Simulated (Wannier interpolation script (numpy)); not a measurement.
# IrPt: spin Hall effect against filling

IrPt, trigonal, space group R3̄m (No. 166), with a = 2.785 Å and c = 13.499 Å. The run is a PBE calculation with spin–orbit coupling in the unnamed code; Wannier functions (6 × 6 × 6 k-points) carry it to the 66 × 66 × 66 points of the sum, with Fermi occupations at 300 K. The component σ^z_xy gives the flow along x of spin along z when the field points along y; the unit is (ħ/e) S/cm, and numbers given in ħ/2e are twice as large. Here x lies along a and z along c.

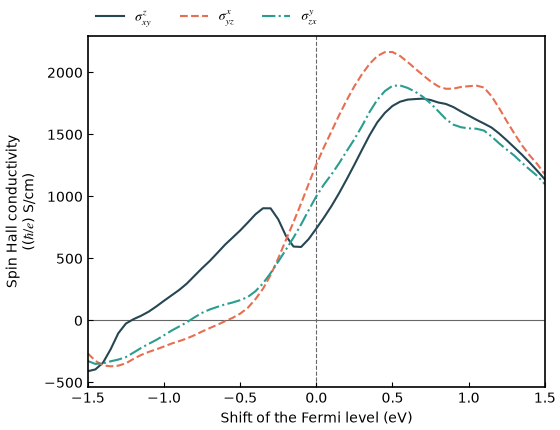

At the Fermi level the component σ^z_xy is 741 (ħ/e) S/cm. It is sensitive to the filling: within 0.1 eV to either side it ranges from 592 to 923 (ħ/e) S/cm. σ^z_xy changes sign at about −1.20 eV. σ^z_xy lies farthest from zero at +0.70 eV, with 1790 (ħ/e) S/cm. Other potentials or Wannier functions can move such values by a tenth or more. The other components shown are σ^x_yz = 1260 and σ^y_zx = 1000 (ħ/e) S/cm at the Fermi level, so the response depends on how spin and current lie to the crystal axes. Shifting the Fermi level leaves the bands as they are, which real doping does only roughly. Impurity scattering (skew scattering, side jump) isn't included. The run says nothing on whether this crystal structure is the stable one.

Cost of the run (Wannier interpolation script, sums over meshes up to 66×66×66, PBE, spin-orbit, IrPt, 2 atoms, k-mesh 6×6×6, cutoff 910 eV): 70 s of wall time on 4 threads of Arm Neoverse V2, shared host. The earlier runs whose files it reads are not counted.
